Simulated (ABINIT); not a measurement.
# TlInTe2 (I4/mcm): modes at Γ and the response to a field, part 2 of 3

Which modes does TlInTe2 (I4/mcm) have at the zone centre?

ABINIT 10.8.3; DFT LDA, scalar-relativistic, plane waves, HGH norm-conserving pseudopotentials.

So far. Step 3 (Relaxation): The volume changes by -8.7 % in this run and stands -8.7 % from the first cell. The relaxed cell has a = 8.237, c = 6.951 Å (conventional setting).

## 6. Linear response at Γ

The derivative of the wavefunctions by k comes first, since the response to a field is built on it; then the field and the displacements that symmetry doesn't supply are solved at q = 0.

It reads the wavefunctions written in step 4.

dfpt_gamma.abi reads:

```
ndtset 2

# common to the responses
getwfk_filepath "gso_WFK"
kptopt 2
nqpt 1
qpt 0.0 0.0 0.0
asr 0
chneut 0

# d/dk
rfelfd1 2
rfdir1 1 1 1
iscf1 -3
tolwfr1 1.0d-20

# displacements, field
rfphon2 1
rfatpol2 1 8
rfdir2 1 1 1
rfelfd2 3
getddk2 1
tolvrs2 1.0d-10
prtwf2 0

# basis, mesh and filling
ecut 20.0
ixc 7
ngkpt 6 6 6
nshiftk 1
shiftk 0.5 0.5 0.5
istwfk *1
occopt 1
nband 18
nstep 100
diemac 9.0
prtebands 0
prtgsr 0
useylm 1

# cell and atoms
acell 12.81733226 12.81733226 12.81733226
rprim 
    -0.6072305167 0.6072305167 0.5123887189
    0.6072305167 -0.6072305167 0.5123887189
    0.6072305167 0.6072305167 -0.5123887189
ntypat 3
znucl 81 49 52
natom 8
typat 1 1 2 2 3 3 3 3
xred 
    0.25 0.25 0.0
    0.75 0.75 0.0
    0.75 0.25 0.5
    0.25 0.75 0.5
    0.6842003474 0.1842003474 0.8684006948
    0.1842003474 0.3157996526 0.5
    0.3157996526 0.8157996526 0.1315993052
    0.8157996526 0.6842003474 0.5
pp_dirpath "./pseudo"
pseudos "Tl.hgh, In.hgh, Te.hgh"
```

The run is started by

```sh
OMP_NUM_THREADS=1 mpirun -n 16 abinit dfpt_gamma.abi > dfpt_gamma.log
```

Numbers of over 12 decimals in the logs are rounded to 6 here.

dfpt_gamma.abo, the main output file:

```text
[banners, grids, parts of the stress and lines that vanish by symmetry left out]
- input  file    -> dfpt_gamma.abi
- output file    -> dfpt_gamma.abo
- root for input  files -> dfpt_gammai
[...]
DATASET    1 : space group I4/m c m (#140); Bravais tI (body-center tetrag.)
[...]
nfft =      157464          nkpt =         108
[...]
DATASET    2 : space group I4/m c m (#140); Bravais tI (body-center tetrag.)
[...]
nfft =      157464          nkpt =         108
[...]
== DATASET  1 ==================================================================
[...]
cutoff_energies: {ecut:  20.0, pawecutdg:  -1.0, }
[...]
Exchange-correlation functional for the present dataset will be:
  LDA: Perdew-Wang 92 LSD fit to Ceperley-Alder data - ixc=7
[...]
- 52.00000   6.00000     10605                znucl, zion, pspdat
[...]
Perturbation : derivative vs k along direction   1
[...]
-ETOT  1  -16.456647481532     -1.646E+01 8.329E-02 0.000E+00
 ETOT  2  -16.598680019567     -1.420E-01 1.059E-02 0.000E+00
 ETOT  3  -16.602147668987     -3.468E-03 1.321E-04 0.000E+00
 ETOT  4  -16.602286723890     -1.391E-04 3.238E-05 0.000E+00
 ETOT  5  -16.602295269211     -8.545E-06 1.987E-06 0.000E+00
[...]
At SCF step   59   max residual=  9.99E-21 < tolwfr=  1.00E-20 =>converged.
[...]
Perturbation : derivative vs k along direction   2
[...]
-ETOT  1  -16.456647451355     -1.646E+01 8.329E-02 0.000E+00
[...]
At SCF step   58   max residual=  9.99E-21 < tolwfr=  1.00E-20 =>converged.
[...]
Perturbation : derivative vs k along direction   3
[...]
-ETOT  1  -13.677811630710     -1.368E+01 1.357E-01 0.000E+00
[...]
At SCF step   49   max residual=  9.96E-21 < tolwfr=  1.00E-20 =>converged.
[...]
1        1       5.8581782463    0.0000000000
     1        2      -2.5012439143   -0.0000000000
     1        3      -1.4163116325   -0.0000000000
     2        1      -2.5012439143   -0.0000000000
     2        2       5.8581782463    0.0000000000
     2        3      -1.4163116210   -0.0000000000
     3        1      -1.4163116325   -0.0000000000
     3        2      -1.4163116210   -0.0000000000
     3        3       4.1711376535    0.0000000000
[...]
== DATASET  2 ==================================================================
[...]
cutoff_energies: {ecut:  20.0, pawecutdg:  -1.0, }
[...]
Exchange-correlation functional for the present dataset will be:
  LDA: Perdew-Wang 92 LSD fit to Ceperley-Alder data - ixc=7
[...]
Perturbation : displacement of atom   1   along direction   1
[...]
-ETOT  1   53.952510789788     -3.643E+01 2.750E+00 2.380E+05
[...]
At SCF step   43       vres2   =  6.89E-11 < tolvrs=  1.00E-10 =>converged.
[...]
Perturbation : displacement of atom   3   along direction   1
[...]
-ETOT  1   64.874968161433     -3.803E+01 2.253E-01 2.472E+05
[...]
At SCF step   14       vres2   =  1.39E-11 < tolvrs=  1.00E-10 =>converged.
[...]
Perturbation : displacement of atom   5   along direction   1
[...]
-ETOT  1   405.98865249926     -2.207E+02 2.195E+00 1.691E+06
[...]
At SCF step   51       vres2   =  4.23E-11 < tolvrs=  1.00E-10 =>converged.
[...]
Perturbation : displacement of atom   5   along direction   3
[...]
-ETOT  1   457.87996468133     -1.709E+02 2.195E+00 1.850E+06
[...]
At SCF step   13       vres2   =  8.92E-11 < tolvrs=  1.00E-10 =>converged.
[...]
Perturbation : homogeneous electric field along direction   1
[...]
-ETOT  1  -667.96047984580     -6.680E+02 1.209E+01 9.323E+04
[...]
ETOT 20  -722.35792182236     -2.090E-10 1.298E-09 1.713E-09
 ETOT 21  -722.35792182250     -1.380E-10 4.507E-10 9.929E-12
 At SCF step   21       vres2   =  9.93E-12 < tolvrs=  1.00E-10 =>converged.
[...]
Dielectric tensor, in cartesian coordinates,
[...]
1   10   1   10        15.0260602504        -0.0000000000
   1   10   2   10         0.0000000000        -0.0000000000
   1   10   3   10        -0.0000000000        -0.0000000000
   2   10   1   10         0.0000000000        -0.0000000000
   2   10   2   10        15.0260602504        -0.0000000000
   2   10   3   10        -0.0000000000        -0.0000000000
   3   10   1   10         0.0000000000        -0.0000000000
   3   10   2   10        -0.0000000000        -0.0000000000
   3   10   3   10        15.9417369704        -0.0000000000
  Effective charges, in cartesian coordinates,
[...]
1    1   1   10         2.9609018423         0.0000000000
   2    1   1   10         0.0000000000         0.0000000000
   3    1   1   10         0.0000000000         0.0000000000
   1    2   1   10         2.9609018423         0.0000000000
   2    2   1   10         0.0000000000         0.0000000000
[...]
Effective charges, in cartesian coordinates,
[...]
2   10   1    8         0.0249013469         0.0000000000
   3   10   1    8         0.0000000000         0.0000000000
   1   10   2    8         0.0249013469         0.0000000000
   2   10   2    8        -2.7160424455         0.0000000000
   3   10   2    8        -0.0000000000         0.0000000000
   1   10   3    8         0.0000000000         0.0000000000
   2   10   3    8        -0.0000000000         0.0000000000
   3   10   3    8        -3.1424889122         0.0000000000
  Phonon wavevector (reduced coordinates) :  0.00000  0.00000  0.00000
 Phonon energies in Hartree :
[...]
Phonon frequencies in cm-1    :
- -1.948397E+01 -8.112888E+00  2.726860E-01  2.895309E-01  2.895328E-01
-  2.551406E+01  2.551406E+01  3.587223E+01  3.587223E+01  4.933205E+01
-  4.933205E+01  7.224248E+01  7.435860E+01  7.435860E+01  7.670875E+01
-  8.859778E+01  1.053339E+02  1.272130E+02  1.369828E+02  1.369828E+02
-  1.380850E+02  1.587670E+02  1.587670E+02  1.853470E+02
  Phonon at Gamma, with non-analyticity in the
[...]
Phonon energies in Hartree :
[...]
Phonon frequencies in cm-1    :
- -1.948397E+01 -8.112888E+00  2.726860E-01  2.895309E-01  2.916247E-01
-  2.551406E+01  2.551406E+01  3.587223E+01  4.368455E+01  4.933205E+01
-  4.933205E+01  7.224248E+01  7.435860E+01  7.670875E+01  8.715132E+01
-  8.859778E+01  1.053339E+02  1.272130E+02  1.369828E+02  1.369828E+02
-  1.380850E+02  1.587670E+02  1.685478E+02  1.853470E+02
  Phonon at Gamma, with non-analyticity in the
[...]
Phonon energies in Hartree :
[...]
Phonon frequencies in cm-1    :
- -1.948397E+01 -8.112888E+00  2.726860E-01  2.895328E-01  2.916229E-01
-  2.551406E+01  2.551406E+01  3.587223E+01  4.368455E+01  4.933205E+01
-  4.933205E+01  7.224248E+01  7.435860E+01  7.670875E+01  8.715132E+01
-  8.859778E+01  1.053339E+02  1.272130E+02  1.369828E+02  1.369828E+02
-  1.380850E+02  1.587670E+02  1.685478E+02  1.853470E+02
  Phonon at Gamma, with non-analyticity in the
[...]
Phonon energies in Hartree :
[...]
Phonon frequencies in cm-1    :
- -1.948397E+01  2.723056E-01  2.895309E-01  2.895328E-01  2.551406E+01
-  2.551406E+01  2.903035E+01  3.587223E+01  3.587223E+01  4.933205E+01
-  4.933205E+01  7.224248E+01  7.435860E+01  7.435860E+01  7.670875E+01
-  8.859778E+01  1.053339E+02  1.272130E+02  1.369828E+02  1.369828E+02
-  1.587670E+02  1.587670E+02  1.622169E+02  1.853470E+02
[...]
fcart2     0.0000000000E+00  0.0000000000E+00  0.0000000000E+00
           strten2     0.0000000000E+00  0.0000000000E+00  0.0000000000E+00
================================================================================
```

It took 15 min on 16 MPI ranks of Arm Neoverse V1, shared host; 4 h of CPU time.

Numbers from this step:

- miss of the charge sum rule: 0.01474 e
- largest acoustic frequency at the zone centre before the sum rule: 0.29 cm⁻¹
- highest optical zone-centre mode (no LO-TO term): 185.3 cm⁻¹
- lowest optical zone-centre mode: -19.48 cm⁻¹
- mean high-frequency dielectric constant: 15.33
- largest Born charge in size (third of the trace): 2.926 e

Born charge (rows field, columns displacement), before the sum rule (e), principal values of the symmetric part by kind of site:

```csv
atom,atoms with these values,low,middle,high,mean
Tl1,2,2.46,2.96,2.96,2.79
In3,2,2.48,2.48,3.82,2.93
Te5,4,-3.14,-2.74,-2.69,-2.86
```

In full for Tl1:

```
2.96 0.00 0.00
0.00 2.96 0.00
0.00 0.00 2.46
```

High-frequency dielectric tensor:

```
15.03  0.00  0.00
 0.00 15.03  0.00
 0.00  0.00 15.94
```

The acoustic modes at Γ come out as far as 0.3 cm⁻¹ from zero, where they should vanish, a small numerical error; the Born charges miss their sum rule by 0.015 e, which is good. The lowest optical mode is imaginary, 19i cm⁻¹, an instability at this level and on this k mesh.

## 7. Zone-centre analysis

anaddb reads the merged derivatives, imposes the acoustic sum rule and charge neutrality, and adds the LO-TO term along chosen directions.

anaddb.abi reads:

```
ddb_filepath "gamma_DDB"
output_file "anaddb.abo"
outdata_prefix "anaddb"
asr 1
chneut 1
enunit 2
eivec 1
nph1l 1
qph1l 0.0 0.0 0.0 1.0
dieflag 2
nph2l 3
qph2l 
    1.0 0.0 0.0 0.0
    0.0 0.0 1.0 0.0
    1.0 1.0 1.0 0.0
```

mrgddb.in reads:

```
gamma_DDB
merged
2
dfpt_gammao_DS2_DDB
gso_DDB
```

The run is started by

```sh
mrgddb < mrgddb.in > mrgddb.log
OMP_NUM_THREADS=1 anaddb anaddb.abi > anaddb.log
```

anaddb.abo, the main output file:

```text
[banners, grids, parts of the stress and lines that vanish by symmetry left out]
-outvars_anaddb: echo values of input variables ----------------------

 Flags :
[...]
Dielectric Tensor and Effective Charges
[...]
Effective charge tensors after
[...]
Phonon wavevector (reduced coordinates) :  0.00000  0.00000  0.00000
 Phonon energies in Hartree :
[...]
Phonon energies in meV     :
- -2.415902E+00 -1.006108E+00  0.000000E+00  0.000000E+00  0.000000E+00
-  3.163312E+00  3.163312E+00  4.447502E+00  4.447502E+00  6.116252E+00
-  6.116252E+00  8.956844E+00  9.219163E+00  9.219163E+00  9.510526E+00
-  1.098467E+01  1.305961E+01  1.577232E+01  1.698365E+01  1.698365E+01
-  1.712035E+01  1.968457E+01  1.968457E+01  2.298009E+01
 Phonon frequencies in cm-1    :
- -1.948556E+01 -8.114808E+00  0.000000E+00  0.000000E+00  0.000000E+00
-  2.551383E+01  2.551383E+01  3.587152E+01  3.587152E+01  4.933090E+01
-  4.933090E+01  7.224182E+01  7.435757E+01  7.435757E+01  7.670757E+01
-  8.859732E+01  1.053329E+02  1.272124E+02  1.369824E+02  1.369824E+02
-  1.380849E+02  1.587667E+02  1.587667E+02  1.853469E+02
 Phonon frequencies in Thz     :
- -5.841625E-01 -2.432758E-01  0.000000E+00  0.000000E+00  0.000000E+00
-  7.648854E-01  7.648854E-01  1.075401E+00  1.075401E+00  1.478903E+00
-  1.478903E+00  2.165755E+00  2.229184E+00  2.229184E+00  2.299635E+00
-  2.656081E+00  3.157800E+00  3.813731E+00  4.106629E+00  4.106629E+00
-  4.139681E+00  4.759707E+00  4.759707E+00  5.556561E+00
 Phonon energies in Kelvin  :
- -2.803538E+01 -1.167540E+01  0.000000E+00  0.000000E+00  0.000000E+00
-  3.670871E+01  3.670871E+01  5.161112E+01  5.161112E+01  7.097616E+01
-  7.097616E+01  1.039399E+02  1.069839E+02  1.069839E+02  1.103651E+02
-  1.274718E+02  1.515505E+02  1.830302E+02  1.970871E+02  1.970871E+02
-  1.986734E+02  2.284299E+02  2.284299E+02  2.666729E+02
[...]
-  1  0.00000000E+00  0.00000000E+00 -6.91049665E-04
-     0.00000000E+00  0.00000000E+00  0.00000000E+00
-  2  0.00000000E+00  0.00000000E+00 -6.91049665E-04
-     0.00000000E+00  0.00000000E+00  0.00000000E+00
-  3  0.00000000E+00  0.00000000E+00 -6.91018238E-04
-     0.00000000E+00  0.00000000E+00  0.00000000E+00
-  4  0.00000000E+00  0.00000000E+00 -6.91018238E-04
-     0.00000000E+00  0.00000000E+00  0.00000000E+00
-  5  0.00000000E+00  0.00000000E+00 -6.91018060E-04
-     0.00000000E+00  0.00000000E+00  0.00000000E+00
-  6  0.00000000E+00  0.00000000E+00 -6.91018060E-04
-     0.00000000E+00  0.00000000E+00  0.00000000E+00
-  7  0.00000000E+00  0.00000000E+00 -6.91018060E-04
-     0.00000000E+00  0.00000000E+00  0.00000000E+00
-  8  0.00000000E+00  0.00000000E+00 -6.91018060E-04
-     0.00000000E+00  0.00000000E+00  0.00000000E+00
[...]
-  1  0.00000000E+00 -6.91029662E-04  0.00000000E+00
-     0.00000000E+00  0.00000000E+00  0.00000000E+00
-  2  0.00000000E+00 -6.91029662E-04  0.00000000E+00
-     0.00000000E+00  0.00000000E+00  0.00000000E+00
[...]
-     0.00000000E+00  0.00000000E+00  0.00000000E+00
[...]
-     0.00000000E+00  0.00000000E+00  0.00000000E+00
[...]
-     0.00000000E+00  0.00000000E+00  0.00000000E+00
[...]
-     0.00000000E+00  0.00000000E+00  0.00000000E+00
[...]
-  7  0.00000000E+00  0.00000000E+00 -7.16257729E-04
-     0.00000000E+00  0.00000000E+00  0.00000000E+00
-  8  0.00000000E+00  0.00000000E+00  7.16252393E-04
-     0.00000000E+00  0.00000000E+00  0.00000000E+00
[...]
-  1  1.68569319E-05  0.00000000E+00  0.00000000E+00
-     0.00000000E+00  0.00000000E+00  0.00000000E+00
-  2 -1.68569319E-05  0.00000000E+00  0.00000000E+00
-     0.00000000E+00  0.00000000E+00  0.00000000E+00
-  3  1.11719174E-03  0.00000000E+00  0.00000000E+00
-     0.00000000E+00  0.00000000E+00  0.00000000E+00
-  4 -1.11719174E-03  0.00000000E+00  0.00000000E+00
-     0.00000000E+00  0.00000000E+00  0.00000000E+00
[...]
Phonon at Gamma, with non-analyticity in the
[...]
Phonon energies in Hartree :
[...]
Phonon energies in meV     :
- -2.415902E+00 -1.006108E+00  0.000000E+00  0.000000E+00  0.000000E+00
-  3.163312E+00  3.163312E+00  4.447502E+00  5.416651E+00  6.116252E+00
-  6.116252E+00  8.956844E+00  9.219163E+00  9.510526E+00  1.080561E+01
-  1.098467E+01  1.305961E+01  1.577232E+01  1.698365E+01  1.698365E+01
[...]
Phonon frequencies in cm-1    :
[...]
Phonon frequencies in Thz     :
[...]
Phonon energies in Kelvin  :
[...]
Phonon at Gamma, with non-analyticity in the
[...]
Phonon energies in Hartree :
[...]
Phonon energies in meV     :
[...]
Phonon frequencies in cm-1    :
[...]
Phonon frequencies in Thz     :
[...]
Phonon energies in Kelvin  :
[...]
Phonon at Gamma, with non-analyticity in the
[...]
Phonon energies in Hartree :
[...]
Phonon energies in meV     :
[...]
Phonon frequencies in cm-1    :
[...]
Phonon frequencies in Thz     :
[...]
Phonon energies in Kelvin  :
[...]
-  7.097616E+01  1.039399E+02  1.069839E+02  1.103651E+02  1.181476E+02
-  1.274718E+02  1.515505E+02  1.830302E+02  1.970871E+02  1.970871E+02
[...]
-  7  0.00000000E+00  0.00000000E+00 -7.16249591E-04
-     0.00000000E+00  0.00000000E+00  0.00000000E+00
-  8  0.00000000E+00  0.00000000E+00 -7.16260531E-04
-     0.00000000E+00  0.00000000E+00  0.00000000E+00
[...]
;  8 -4.62820623E-04  4.62820623E-04  0.00000000E+00
;     0.00000000E+00  0.00000000E+00  0.00000000E+00
-
```

Wall time 0.52 s (1 thread).

Read from the output:

| Item | Value |
| --- | --- |
| lowest optical zone-centre mode | -19.49 cm⁻¹ |
| highest mode moved by the LO-TO term | 168.6 cm⁻¹ |

No LO-TO term; unit eigenvectors of the mass-weighted matrix, from anaddb's displacements. Modes at Γ, with each element's share of the kinetic energy (negative means imaginary):

```csv
mode,frequency (cm⁻¹),Tl %,In %,Te %
1,-19.5,58,0,42
2,-8.1,64,11,25
3,0.0,36,20,44
4,0.0,36,20,44
5,0.0,36,20,44
6,25.5,99,0,0
7,25.5,99,0,0
8,35.9,57,18,25
9,35.9,57,18,25
10,49.3,1,47,52
11,49.3,1,47,52
12,72.2,42,0,58
13,74.4,7,9,84
14,74.4,7,9,84
15,76.7,0,0,100
16,88.6,0,40,60
17,105.3,0,0,100
18,127.2,0,0,100
19,137.0,0,52,48
20,137.0,0,52,48
21,138.1,0,69,31
22,158.8,0,53,47
23,158.8,0,53,47
24,185.3,0,60,40
```

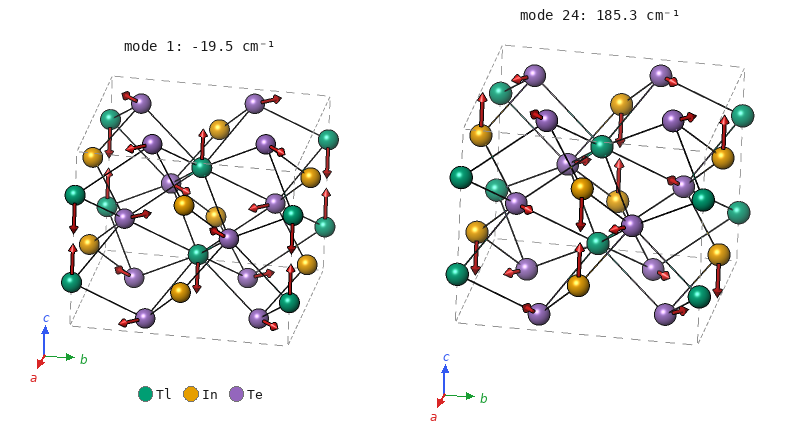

Displacement patterns of modes 1 and 24 at Γ; arrows are exaggerated. Some periodic images of atoms are drawn too.

With imaginary modes the relaxed-ion tensors have no meaning and are not tabulated.

The rule moves no optical mode by more than 0.1 cm⁻¹.

(Continued in part 3 of 3.)

[Host names and launcher messages were left out of these logs when they were recorded.]

[Logs are printed without paths, hosts, clocks, repeated set-up lines and the standing remarks that a program may print on its own settings, such as how far it seeks lower states.]

[Hosts, paths, dates, database ids (printed as entryN), source tags and the programs' standing remarks are cut or masked in the printed files.]
